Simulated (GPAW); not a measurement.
The Li K edge of atom 7 in LiCuO2 (C2/m), with 4 O at 2.11 Å and 2 O at 2.12 Å (distorted octahedral, site symmetry 2/m), was computed in 2 ways: full core hole (charged cell) and no core hole. Program and functional: GPAW, LDA + U, Gaussian full width 0.9 eV up to 4 eV, rising linearly to 3.5 eV at 25 eV; cells of 8 and 24 atoms (the run without a hole in the smaller).

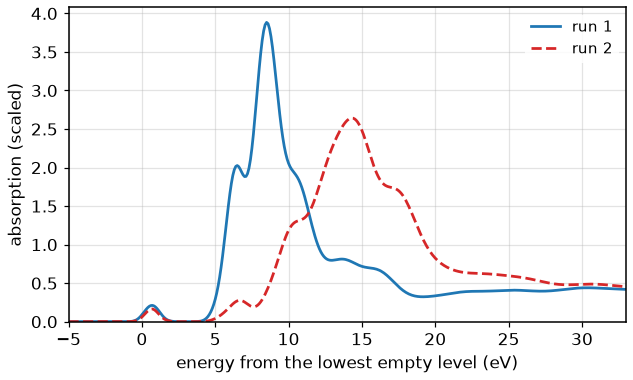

Each run is counted from its own lowest empty level or Fermi level and scaled to a mean of 1 over its first 20 eV.

Q: Which run is which?

Run 1: full core hole (charged cell) (area from −2 to 6 eV 1.3, main maxima 0.7 eV (0.21), 6.5 eV (2.03) and 8.5 eV (3.88)). Run 2: no core hole (area from −2 to 6 eV 0.3, main maxima 0.7 eV (0.16), 6.7 eV (0.28) and 14.3 eV (2.64)). With each curve scaled to its own mean, the area from −2 to 6 eV with the hole is 1.3 against 0.3, and the centre of weight from −1 to 20 eV moves by -3.9 eV: the hole pulls the absorber's empty states down.

What the underlying runs cost (GPAW, LDA+U, spin-polarised, LiCuO2, cutoff 500 eV), all on 4 MPI ranks of Arm Neoverse V2, shared host:

| run | atoms | k-mesh | spectrum's k-mesh | empty bands | core hole | wall time |
| --- | --- | --- | --- | --- | --- | --- |
| SCF | 8 | 3×7×7 | – | – | – | 56 s |
| core-level spectrum | 8 | 3×7×7 | 3×6×6 | 47 | – | 1.8 min |
| core-level spectrum | 24 | 2×2×2 | 3×3×3 | 135 | FCH | 6.3 min |

[Hosts, paths, dates, database ids (printed as entryN), source tags and the programs' standing remarks are cut or masked in the printed files.]

[Lists of maxima count a maximum above −3 eV only where it reaches 4 % of the highest in the window and stands out from its surroundings by 2 % of it (1.5 % where it reaches 55 %); shoulders and weaker maxima are passed over, and of the rest the first, up to two pre-edge ones and the few strongest are named.]
